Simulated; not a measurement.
## GaN (F-43m): ε∞ against k divisions along a1, fitted and tested on a withheld row

System: GaN (F-43m), 1 N and 1 Ga in the cell. Cell as run: a = 3.150, b = 3.150, c = 3.150 Å, angles 60.0, 60.0, 60.0°, 2 atoms. From the study “GaN (F-43m): the dielectric response against the k mesh”.

Method: DFT LDA, scalar-relativistic, plane waves, PAW; PAW set soft_1. Settings shared by all rows: cutoff 420 eV. The highest mode without the field stays within 1 cm⁻¹ of its last value from 4 divisions on. The PAW files were made for PBE; the program adapts parts of them to the functional of the run, but their partial waves stay those of PBE, an approximation that was not tested in this session. Only the zone centre was solved, so an instability at another wavevector cannot show here.

One cell throughout; the field response is solved on the k mesh of the run itself.

Computed values, one withheld:

| k divisions along a1 | ε∞ |
| --- | --- |
| 4 | 5.2429 |
| 6 | 5.5818 |
| 8 | 5.6916 |
| 10 | ? |
| 12 | 5.7457 |
| 14 | 5.7524 |
| 16 | 5.7555 |
| 20 | 5.7577 |

Fit the rows given and predict the ε∞ at k divisions along a1 = 10.

**Law.** In an insulator the error of a k mesh falls about exponentially with the number of divisions N, so ε∞ is a straight line in u = exp(−N/N₀); trying N₀ in steps of 0.1 on the rows given, the residuals are least at N₀ = 2. Only rows from 6 divisions up are used. In symbols, ε∞ = c0 + c1 u.

**Fit.** Least squares on 6 rows: the means are 0.0119791 for u and 5.71412 for the value; the sums about the means are Sxx = 0.00196032 and Sxy = -0.00687101. So c1 = Sxy/Sxx = -3.50504 and c0 = 5.71412 − c1 × 0.0119791 = 5.7561.

| k divisions along a1 | computed | fit | computed − fit |
| --- | --- | --- | --- |
| 6 | 5.5818 | 5.58159 | 0.00021 |
| 8 | 5.6916 | 5.69190 | -0.00030 |
| 12 | 5.7457 | 5.74741 | -0.00171 |
| 14 | 5.7524 | 5.75290 | -0.00050 |
| 16 | 5.7555 | 5.75492 | 0.00058 |
| 20 | 5.7577 | 5.75594 | 0.00176 |

The intercept, 5.7561, is this law's estimate for an infinitely dense mesh, but the densest mesh of the table has already passed it, so one exponential fails in the tail.

**Prediction.** At k divisions along a1 = 10 the law predicts 5.73248. The computed value is 5.7303, 0.00218 below the prediction (under 0.1 % of it). The row lies between fitted rows, so this is an interpolation. The miss is 2.1 times the rms residual of the fit, 0.00106.

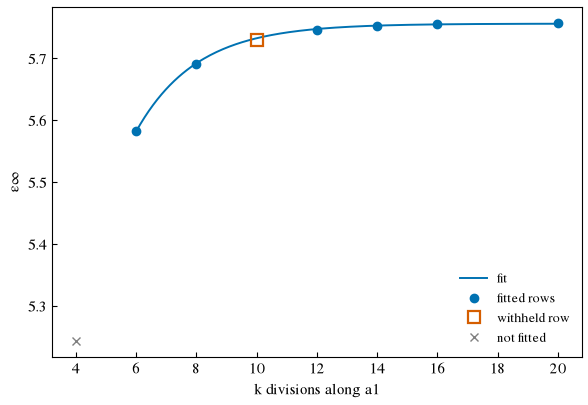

The rows, the fitted law and the withheld row.

Measured cost of this study's runs, whether or not they are used above (LDA, GaN, 2 atoms, cutoff 420 eV), all on 4 threads of AMD EPYC 7B13 (Zen 3), shared host:

| run | k-mesh | wall time |
| --- | --- | --- |
| cell relaxation | 10×10×10 | 3.7 s |
| cell relaxation | 12×12×12 | 1.4 s |
| DFPT phonons | 4×4×4 | 1.6 s |
| DFPT phonons | 6×6×6 | 2.4 s |
| DFPT phonons | 8×8×8 | 3.8 s |
| DFPT phonons | 10×10×10 | 6.5 s |
| DFPT phonons | 12×12×12 | 9.8 s |
| DFPT phonons | 14×14×14 | 14 s |
| DFPT phonons | 16×16×16 | 21 s |
| DFPT phonons | 20×20×20 | 39 s |

[Hosts, paths, dates, database ids (printed as entryN), source tags and the programs' standing remarks are cut or masked in the printed files.]
